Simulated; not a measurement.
# Geometry relaxation of Eu3Ge4Ir4 (part 1 of 3)

Eu3Ge4Ir4 (I-43m, 11 atoms in the cell), computed with DFT PBEsol, scalar-relativistic, plane waves, PAW, spin-polarised.

The structure derives from a Materials Project entry. Figures and captions count atoms from 1; the log counts them from 0 in places.

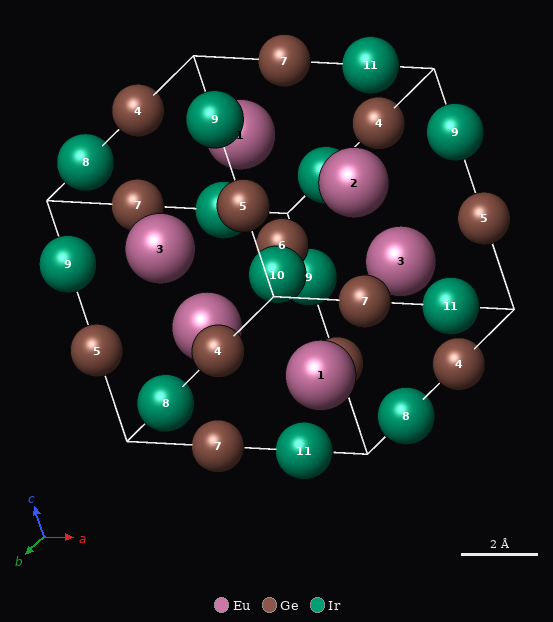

*The starting structure (spheres-only view of the cell of the calculation, seen at an oblique angle; atoms are numbered from 1 in the order of the input). An atom can appear more than once, as a periodic image.*

Input file
```yaml
crystal:
  lattice:
    - [-3.8777485, 3.8777485, 3.8777485]
    - [3.8777485, -3.8777485, 3.8777485]
    - [3.8777485, 3.8777485, -3.8777485]
  atoms:
    - { symbol: Eu, position: [0.5, 0.5, 0.0], spin: 7.38 }
    - { symbol: Eu, position: [0.5, 0.0, 0.5], spin: 7.38 }
    - { symbol: Eu, position: [0.0, 0.5, 0.5], spin: 7.38 }
    - { symbol: Ge, position: [0.0, 0.377674, 0.0] }
    - { symbol: Ge, position: [0.0, 0.0, 0.377674] }
    - { symbol: Ge, position: [0.622326, 0.622326, 0.622326] }
    - { symbol: Ge, position: [0.377674, 0.0, 0.0] }
    - { symbol: Ir, position: [0.0, 0.736188, 0.0] }
    - { symbol: Ir, position: [0.0, 0.0, 0.736188] }
    - { symbol: Ir, position: [0.263812, 0.263812, 0.263812] }
    - { symbol: Ir, position: [0.736188, 0.0, 0.0] }
basis:
  ecutwfc: 420
kpoints:
  mp_grid: { grid: [6, 6, 6] }
hamiltonian:
  xc: pbesol
scf:
  occupations: { method: gaussian, width: 0.05 }
  lower_state_search: "off"
output:
  forces: true
  stress: true
  eigenvalues: true
  populations: true
  hubbard: { sites: [{ species: Eu, l: f }] }
  write_density: true
  write_potential: true
  elf: true
  volumetric_format: npy
magnetization:
  spin_polarized: true
relax:
  adjacent_minimum: "off"
  f_tol: 0.005
  max_steps: 80
  cell: { stress_tol: 0.05 }
```

Run as:
```bash
dft run input.yaml --threads 8 --pin off --max-ram 14336MiB --backend cpu --events-out ev --progress --plain --runs-dir out
```

What the program printed
```
Eu: projections on atomic orbitals take those of the free atom [Kr 4d10] 4f7 5s2 5p6 5d0 6s2, of charge +0.00 (hamiltonian.pseudopotentials.projection_atoms); the dataset's partial waves leave at most 1.0e-3 of an orbital's norm unspanned inside its sphere
Engine: dft, aarch64-unknown-linux-gnu
Pseudopotentials: kind: paw
Pseudopotential: Eu, paw, valence charge 17, recommended cutoff 420 eV (normal), Eu.paw
Pseudopotential: Ge, paw, valence charge 14, recommended cutoff 420 eV (normal), Ge.paw
Pseudopotential: Ir, paw, valence charge 17, recommended cutoff 420 eV (normal), Ir.paw
Functional definition: PBEsol
  exchange = pbesol_x
  correlation = pbesol_c
Crystal: 11 atoms, lattice volume = 233.238 Å³
Basis set: ecut = 420 eV, 4537 PW (Γ), exchange–correlation on 90×90×90 points (8 copies of the dense FFT grid, shifted against one another)
Bands: 119, of which v1, the nominal top of the filled ones, is band 88 counted from 1 (87 counted from 0)
Symmetry: 24 space group operations
Space group: I-43m (ITA 217), of the structure as read, at distance tolerance 6.2e-5 Å
Magnetic group: BNS 217.78 (UNI 1580), of the structure as read, at distance tolerance 6.2e-5 Å
k-points: 16 of 216 (time reversal used)
Non-local potential: Eu, projectors of the file, l = 0: 3, l = 1: 2, l = 2: 2, l = 3: 3
Non-local potential: Ge, projectors of the file, l = 0: 2, l = 1: 2, l = 2: 3, l = 3: 1
Non-local potential: Ir, projectors of the file, l = 0: 3, l = 1: 2, l = 2: 2, l = 3: 1
PAW form: soft (Blöchl's): semilocal exchange-correlation on the pseudo side does not see the compensation charge
PAW frozen core: Eu, regenerated for the run's functional, and the local potential with it (the file was generated under x = pbe(κ = 0.804, μ = 0.2195149727645171), c = pbe(β = 0.06672455060314922))
PAW frozen core: Ge, regenerated for the run's functional, and the local potential with it (the file was generated under x = pbe(κ = 0.804, μ = 0.2195149727645171), c = pbe(β = 0.06672455060314922))
PAW frozen core: Ir, regenerated for the run's functional, and the local potential with it (the file was generated under x = pbe(κ = 0.804, μ = 0.2195149727645171), c = pbe(β = 0.06672455060314922))
PAW one-centre angular grid: Eu, 590 points (default); XC on 64 Gauss nodes
PAW one-centre angular grid: Ge, 590 points (default); XC on 64 Gauss nodes
PAW one-centre angular grid: Ir, 590 points (default); XC on 64 Gauss nodes
Initial density: superposition of atomic densities (chi_scale 0.1, normalization cell)
Starting moments: Σ|m| = 22.14 μB on 3 of 11 sites
Initial wavefunctions: pseudopotential atomic-orbital guess
Functional: x = pbesol(κ = 0.804, μ = 0.12345679012345678), c = pbesol(β = 0.046)
SCF iter   1: F=—  HF=-90205.698901 eV  |F-HF|=—  |Δ(HF+E_count)|=         —  Δρ=2.21e-1 (↑2.21e-1 ↓1.68e-1)  dr2=1.01e1  dr2_m=8.02e1  M=21.912 μB ∫|m|=22.292 μB  β_m=1.00  ethr=3.10e-3  ⟨swp⟩=5.9  Hψ=12906  notcnv=0  defer=9
preconditioner: auto → Kerker (q_TF=auto, 2.601 Å⁻¹)  [metal: Δε(μ)=0.026 eV  Ē_g=14.025 eV  σ=0.050 eV  W_gap=0.28  n_scr=78 (ndim 8)  ℏωp=28.5 eV  f_vac=0.000  D(μ)=6.05/eV (n_scr^D=42)]
spin=Collinear: Kerker preconditioning applied to the charge; magnetization (m = ρ↑ − ρ↓) channel mixes plain (no charge-response kernel on spin).
SCF iter   2: F=—  HF=-90188.783039 eV  |F-HF|=—  |Δ(HF+E_count)|=    1.69e1  Δρ=2.03e-2 (↑1.61e-2 ↓2.03e-2)  dr2=6.28e0  dr2_m=1.31e-1  M=19.773 μB ∫|m|=20.489 μB  β_m=0.30  ethr=3.10e-3  ⟨swp⟩=2.9  Hψ=8646  notcnv=0  defer=481
SCF iter   3: F=—  HF=-90199.587611 eV  |F-HF|=—  |Δ(HF+E_count)|=    1.08e1  Δρ=4.22e-2 (↑4.22e-2 ↓1.24e-2)  dr2=3.86e0  dr2_m=1.16e0  M=21.120 μB ∫|m|=21.485 μB  β_m=1.00  ethr=3.10e-3  ⟨swp⟩=3.1  Hψ=6123  notcnv=0  defer=480
SCF iter   4: F=—  HF=-90204.819408 eV  |F-HF|=—  |Δ(HF+E_count)|=    5.23e0  Δρ=4.15e-2 (↑4.15e-2 ↓6.41e-3)  dr2=4.75e0  dr2_m=1.01e0  M=19.376 μB ∫|m|=19.969 μB  β_m=0.30  ethr=2.21e-3  ⟨swp⟩=4.4  Hψ=8992  notcnv=0  defer=486
SCF iter   5: F=—  HF=-90208.019718 eV  |F-HF|=—  |Δ(HF+E_count)|=    3.20e0  Δρ=3.04e-2 (↑3.04e-2 ↓5.27e-3)  dr2=2.61e0  dr2_m=4.55e-1  M=21.048 μB ∫|m|=21.421 μB  β_m=1.00  ethr=2.21e-3  ⟨swp⟩=3.9  Hψ=8356  notcnv=0  defer=489
SCF iter   6: F=—  HF=-90209.573780 eV  |F-HF|=—  |Δ(HF+E_count)|=    1.55e0  Δρ=1.21e-2 (↑1.21e-2 ↓3.98e-3)  dr2=5.04e-1  dr2_m=5.62e-2  M=20.495 μB ∫|m|=21.187 μB  β_m=1.00  ethr=1.49e-3  ⟨swp⟩=3.4  Hψ=6509  notcnv=0  defer=493
SCF iter   7: F=—  HF=-90210.719596 eV  |F-HF|=—  |Δ(HF+E_count)|=    1.15e0  Δρ=5.58e-2 (↑5.58e-2 ↓4.33e-3)  dr2=7.91e0  dr2_m=1.67e0  M=19.056 μB ∫|m|=19.664 μB  β_m=0.30  ethr=2.88e-4  ⟨swp⟩=5.1  Hψ=8311  notcnv=0  defer=495
SCF iter   8: F=—  HF=-90210.562003 eV  |F-HF|=—  |Δ(HF+E_count)|=   1.58e-1  Δρ=1.01e-2 (↑1.01e-2 ↓4.40e-3)  dr2=9.73e-2  dr2_m=1.11e-1  M=20.356 μB ∫|m|=21.042 μB  β_m=1.00  ethr=2.88e-4  ⟨swp⟩=5.2  Hψ=7839  notcnv=0  defer=489
SCF iter   9: F=—  HF=-90210.680181 eV  |F-HF|=—  |Δ(HF+E_count)|=   1.18e-1  Δρ=6.74e-3 (↑6.74e-3 ↓8.72e-4)  dr2=1.39e-1  dr2_m=2.10e-2  M=20.365 μB ∫|m|=21.104 μB  β_m=1.00  ethr=5.56e-5  ⟨swp⟩=2.2  Hψ=4011  notcnv=0  defer=484
SCF iter  10: F=—  HF=-90210.797586 eV  |F-HF|=—  |Δ(HF+E_count)|=   1.17e-1  Δρ=7.35e-4 (↑6.90e-4 ↓7.35e-4)  dr2=8.58e-4  dr2_m=1.01e-3  M=20.323 μB ∫|m|=20.950 μB  β_m=0.30  ethr=5.56e-5  ⟨swp⟩=3.9  Hψ=5714  notcnv=0  defer=482
Mixer restart at iter 10: flushing history
spin-set hold released at iteration 10 (site moments contracting): the magnetisation degrees of freedom join the quasi-Newton model from the next iteration; the mixer history was flushed
SCF iter  11: F=—  HF=-90210.853272 eV  |F-HF|=—  |Δ(HF+E_count)|=   5.57e-2  Δρ=6.64e-4 (↑4.68e-4 ↓6.64e-4)  dr2=1.45e-3  dr2_m=5.34e-4  M=20.329 μB ∫|m|=20.957 μB  β_m=0.65  ethr=4.90e-7  ⟨swp⟩=2.4  Hψ=6586  notcnv=0  defer=482
SCF iter  12: F=—  HF=-90210.917540 eV  |F-HF|=—  |Δ(HF+E_count)|=   6.43e-2  Δρ=6.83e-3 (↑6.83e-3 ↓5.39e-4)  dr2=1.11e-1  dr2_m=2.61e-2  M=20.191 μB ∫|m|=20.799 μB  β_m=0.39  ethr=4.90e-7  ⟨swp⟩=4.1  Hψ=7634  notcnv=0  defer=483  recentre
SCF iter  13: F=—  HF=-90210.906958 eV  |F-HF|=—  |Δ(HF+E_count)|=   1.06e-2  Δρ=6.51e-4 (↑6.51e-4 ↓3.29e-4)  dr2=1.85e-4  dr2_m=5.03e-4  M=20.323 μB ∫|m|=20.936 μB  β_m=0.70  ethr=4.90e-7  ⟨swp⟩=3.1  Hψ=6763  notcnv=0  defer=482
SCF iter  14: F=—  HF=-90210.909873 eV  |F-HF|=—  |Δ(HF+E_count)|=   2.92e-3  Δρ=7.28e-4 (↑7.28e-4 ↓9.71e-5)  dr2=9.97e-4  dr2_m=3.46e-4  M=20.319 μB ∫|m|=20.927 μB  β_m=0.85  ethr=1.06e-7  ⟨swp⟩=2.0  Hψ=6474  notcnv=0  defer=482
SCF iter  15: F=—  HF=-90210.909875 eV  |F-HF|=—  |Δ(HF+E_count)|=   2.04e-6  Δρ=1.91e-4 (↑1.91e-4 ↓2.40e-5)  dr2=8.80e-5  dr2_m=2.00e-5  M=20.325 μB ∫|m|=20.937 μB  β_m=0.63  ethr=1.06e-7  ⟨swp⟩=2.0  Hψ=4368  notcnv=0  defer=482
SCF iter  16: F=—  HF=-90210.909591 eV  |F-HF|=—  |Δ(HF+E_count)|=   2.84e-4  Δρ=4.16e-5 (↑4.16e-5 ↓1.61e-5)  dr2=5.70e-6  dr2_m=1.06e-6  M=20.326 μB ∫|m|=20.940 μB  β_m=0.81  ethr=5.03e-8  ⟨swp⟩=1.6  Hψ=3553  notcnv=0  defer=482
SCF iter  17: F=—  HF=-90210.909591 eV  |F-HF|=—  |Δ(HF+E_count)|=   6.56e-8  Δρ=1.11e-5 (↑1.11e-5 ↓1.95e-6)  dr2=3.42e-7  dr2_m=5.95e-8  M=20.327 μB ∫|m|=20.941 μB  β_m=0.90  ethr=3.26e-9  ⟨swp⟩=2.0  Hψ=4005  notcnv=0  defer=482
SCF iter  18: F=—  HF=-90210.909591 eV  |F-HF|=—  |Δ(HF+E_count)|=   5.38e-9  Δρ=6.67e-6 (↑6.67e-6 ↓8.88e-7)  dr2=1.49e-7  dr2_m=1.98e-8  M=20.327 μB ∫|m|=20.941 μB  β_m=0.88  ethr=1.95e-10  ⟨swp⟩=1.5  Hψ=3778  notcnv=0  defer=482
SCF iter  19: F=-90210.909591 eV  HF=-90210.909591 eV  |F-HF|=1.31e-8  |Δ(HF+E_count)|=   9.55e-9  Δρ=1.65e-6 (↑1.65e-6 ↓4.49e-7)  dr2=1.09e-8  dr2_m=1.34e-9  M=20.327 μB ∫|m|=20.941 μB  ethr=5.71e-11  ⟨swp⟩=16.0  Hψ=28172  notcnv=0
SCF 1 converged in 19 iterations: F = -90210.909591 eV  dr2 = 1.09e-8
  greatest PAW one-centre occupation: 1.000 electrons in one spin orbital (limit 2), on the Eu atom at site 2 (counted from 0), in its partial waves of l = 0
relax step   1: F+E_penalty+E_count = -90210.90959087 eV  Δ(F+E_penalty+E_count) = +0.000e0 eV  max|allowed force component| = 1.167e-1 eV/Å  Δτ_max = 0.0000 Å  P = -7.161 GPa  Ω = 233.238 Å³  (19 SCF iters, dr2 threshold 1.00e-7 eV, accepted)
Crystal: 11 atoms, lattice volume = 209.702 Å³
Basis set: ecut = 420 eV, 4093 PW (Γ), exchange–correlation on 90×90×90 points (8 copies of the dense FFT grid, shifted against one another)
Initial density: handed on by an earlier stage of this run
Starting moments: Σ|m| = 22.14 μB on 3 of 11 sites; this step starts from the density that it was given
Initial wavefunctions: those handed on with the density
iter 1 solved again at ethr=7.04e-5 eV; its pass at ethr=3.10e-3 eV (dr2=1.23e-1 eV) is discarded
SCF iter   1: F=—  HF=-90210.820348 eV  |F-HF|=—  |Δ(HF+E_count)|=         —  Δρ=1.27e-2 (↑1.08e-2 ↓1.27e-2)  dr2=1.30e-1  dr2_m=2.34e-1  M=20.208 μB ∫|m|=20.958 μB  β_m=0.30  ethr=7.04e-5  ⟨swp⟩=2.8  Hψ=17315  notcnv=0
preconditioner: auto → Kerker (q_TF=auto, 2.647 Å⁻¹)  [metal: Δε(μ)=0.009 eV  Ē_g=15.123 eV  σ=0.050 eV  W_gap=0.10  n_scr=54 (ndim 8)  ℏωp=30.0 eV  f_vac=0.000  D(μ)=9.55/eV (n_scr^D=78)]
spin=Collinear: Kerker preconditioning applied to the charge; magnetization (m = ρ↑ − ρ↓) channel mixes plain (no charge-response kernel on spin).
SCF iter   2: F=—  HF=-90210.884095 eV  |F-HF|=—  |Δ(HF+E_count)|=   6.37e-2  Δρ=1.02e-2 (↑1.02e-2 ↓9.26e-3)  dr2=5.55e-2  dr2_m=1.71e-1  M=20.268 μB ∫|m|=20.993 μB  β_m=0.59  ethr=7.04e-5  ⟨swp⟩=2.0  Hψ=5741  notcnv=0
SCF iter   3: F=—  HF=-90211.012700 eV  |F-HF|=—  |Δ(HF+E_count)|=   1.29e-1  Δρ=1.61e-2 (↑1.61e-2 ↓3.95e-3)  dr2=7.63e-1  dr2_m=9.61e-2  M=19.749 μB ∫|m|=20.537 μB  β_m=0.34  ethr=3.17e-5  ⟨swp⟩=3.1  Hψ=7209  notcnv=0  recentre
SCF iter   4: F=—  HF=-90210.966994 eV  |F-HF|=—  |Δ(HF+E_count)|=   4.57e-2  Δρ=3.54e-3 (↑3.54e-3 ↓2.89e-3)  dr2=6.79e-3  dr2_m=1.89e-2  M=20.196 μB ∫|m|=20.909 μB  β_m=0.51  ethr=3.17e-5  ⟨swp⟩=2.2  Hψ=6477  notcnv=0  defer=215
SCF iter   5: F=—  HF=-90210.975752 eV  |F-HF|=—  |Δ(HF+E_count)|=   8.76e-3  Δρ=2.51e-4 (↑2.22e-4 ↓2.51e-4)  dr2=5.91e-4  dr2_m=3.36e-5  M=20.137 μB ∫|m|=20.851 μB  β_m=0.76  ethr=3.88e-6  ⟨swp⟩=2.0  Hψ=6240  notcnv=0  defer=215
SCF iter   6: F=—  HF=-90210.975466 eV  |F-HF|=—  |Δ(HF+E_count)|=   2.86e-4  Δρ=2.89e-4 (↑2.89e-4 ↓7.62e-5)  dr2=2.31e-4  dr2_m=3.74e-5  M=20.144 μB ∫|m|=20.850 μB  β_m=0.87  ethr=3.37e-7  ⟨swp⟩=2.2  Hψ=5063  notcnv=0  defer=215
SCF iter   7: F=—  HF=-90210.975449 eV  |F-HF|=—  |Δ(HF+E_count)|=   1.71e-5  Δρ=2.08e-4 (↑2.08e-4 ↓3.76e-5)  dr2=1.14e-4  dr2_m=1.79e-5  M=20.143 μB ∫|m|=20.848 μB  β_m=0.92  ethr=1.32e-7  ⟨swp⟩=2.5  Hψ=5064  notcnv=0  defer=215
SCF iter   8: F=—  HF=-90210.975438 eV  |F-HF|=—  |Δ(HF+E_count)|=   1.07e-5  Δρ=4.07e-5 (↑4.07e-5 ↓2.26e-5)  dr2=5.69e-6  dr2_m=7.82e-7  M=20.138 μB ∫|m|=20.843 μB  β_m=0.78  ethr=6.54e-8  ⟨swp⟩=2.0  Hψ=4982  notcnv=0  defer=215
SCF iter   9: F=—  HF=-90210.975436 eV  |F-HF|=—  |Δ(HF+E_count)|=   2.55e-6  Δρ=9.08e-5 (↑9.08e-5 ↓1.25e-5)  dr2=1.86e-5  dr2_m=4.01e-6  M=20.137 μB ∫|m|=20.842 μB  β_m=0.78  ethr=3.25e-9  ⟨swp⟩=2.0  Hψ=5762  notcnv=0  defer=215
SCF iter  10: F=—  HF=-90210.975435 eV  |F-HF|=—  |Δ(HF+E_count)|=   9.34e-7  Δρ=2.07e-5 (↑2.07e-5 ↓4.01e-6)  dr2=1.39e-6  dr2_m=1.91e-7  M=20.138 μB ∫|m|=20.843 μB  β_m=0.70  ethr=3.25e-9  ⟨swp⟩=1.5  Hψ=3940  notcnv=0  defer=215
iter 11 did not close the SCF: its close was put off until two iterations running show no level that it waits for move by more than its bar (scf_convergence_deferred on its scf_iter line)
SCF iter  11: F=-90210.975435 eV  HF=-90210.975435 eV  |F-HF|=2.47e-9  |Δ(HF+E_count)|=   8.28e-8  Δρ=2.27e-6 (↑2.27e-6 ↓1.22e-6)  dr2=1.25e-8  dr2_m=3.41e-9  M=20.139 μB ∫|m|=20.844 μB  β_m=0.79  ethr=6.29e-10  ⟨swp⟩=12.1  Hψ=25542  notcnv=0
iter 12 did not close the SCF: its close was put off until two iterations running show no level that it waits for move by more than its bar (scf_convergence_deferred on its scf_iter line)
SCF iter  12: F=-90210.975435 eV  HF=-90210.975435 eV  |F-HF|=4.66e-10  |Δ(HF+E_count)|=   2.15e-9  Δρ=7.80e-7 (↑7.80e-7 ↓5.00e-7)  dr2=1.83e-9  dr2_m=4.43e-10  M=20.139 μB ∫|m|=20.844 μB  β_m=0.89  ethr=7.16e-12  ⟨swp⟩=5.8  Hψ=19642  notcnv=0
SCF iter  13: F=-90210.975435 eV  HF=-90210.975435 eV  |F-HF|=2.62e-9  |Δ(HF+E_count)|=  4.95e-10  Δρ=1.01e-6 (↑1.01e-6 ↓1.38e-7)  dr2=2.45e-9  dr2_m=4.61e-10  M=20.139 μB ∫|m|=20.844 μB  ethr=1.04e-12  ⟨swp⟩=5.0  Hψ=18551  notcnv=0
SCF 2 converged in 13 iterations: F = -90210.975435 eV  dr2 = 2.45e-9
  greatest PAW one-centre occupation: 1.000 electrons in one spin orbital (limit 2), on the Eu atom at site 1 (counted from 0), in its partial waves of l = 0
relax step   2: F+E_penalty+E_count = -90210.97543459 eV  Δ(F+E_penalty+E_count) = -6.584e-2 eV  max|allowed force component| = 5.889e-1 eV/Å  Δτ_max = 0.0448 Å  P = +7.316 GPa  Ω = 209.702 Å³  energy of the carried Pulay correction = +9.856e-3 eV  (13 SCF iters, dr2 threshold 1.10e-6 eV, accepted)
[... from here on the SCF iterations and repeated set-up lines of each step are left out, up to the last step ...]
SCF 3 converged in 10 iterations: F = -90211.236528 eV  dr2 = 2.52e-7
relax step   3: F+E_penalty+E_count = -90211.23652800 eV  Δ(F+E_penalty+E_count) = -2.611e-1 eV  max|allowed force component| = 8.118e-3 eV/Å  Δτ_max = 0.0387 Å  P = -0.896 GPa  Ω = 220.974 Å³  energy of the carried Pulay correction = +5.008e-3 eV  (10 SCF iters, dr2 threshold 1.10e-6 eV, accepted)
SCF 4 converged in 7 iterations: F = -90211.240386 eV  dr2 = 4.39e-7
relax step   4: F+E_penalty+E_count = -90211.24038639 eV  Δ(F+E_penalty+E_count) = -3.858e-3 eV  max|allowed force component| = 4.975e-2 eV/Å  Δτ_max = 0.0079 Å  P = +0.150 GPa  Ω = 219.207 Å³  energy of the carried Pulay correction = +5.752e-3 eV  (7 SCF iters, dr2 threshold 1.10e-6 eV, accepted)
SCF 5 converged in 7 iterations: F = -90211.240287 eV  dr2 = 3.76e-8
relax step   5: F+E_penalty+E_count = -90211.24028706 eV  Δ(F+E_penalty+E_count) = +9.932e-5 eV  max|allowed force component| = 6.195e-2 eV/Å  Δτ_max = 0.0101 Å  P = -0.020 GPa  Ω = 219.417 Å³  energy of the carried Pulay correction = +5.663e-3 eV  (7 SCF iters, dr2 threshold 1.55e-7 eV, rejected (line search))
SCF 6 converged in 11 iterations: F = -90211.241367 eV  dr2 = 5.33e-12
relax step   6: F+E_penalty+E_count = -90211.24136731 eV  Δ(F+E_penalty+E_count) = -9.809e-4 eV  max|allowed force component| = 1.363e-2 eV/Å  Δτ_max = 0.0049 Å  P = -0.001 GPa  Ω = 219.466 Å³  energy of the carried Pulay correction = +5.642e-3 eV  (11 SCF iters, accepted)
SCF 7 converged in 7 iterations: F = -90211.241423 eV  dr2 = 1.34e-9
```

Time and hardware: a run of the PBEsol cell relaxation behind this (11 atoms in its input) needed 2.4 min of wall time on 8 threads of Arm Neoverse V2, with a peak memory of 1.8 GiB. The host was shared, so the time is rough. The program was a development build.
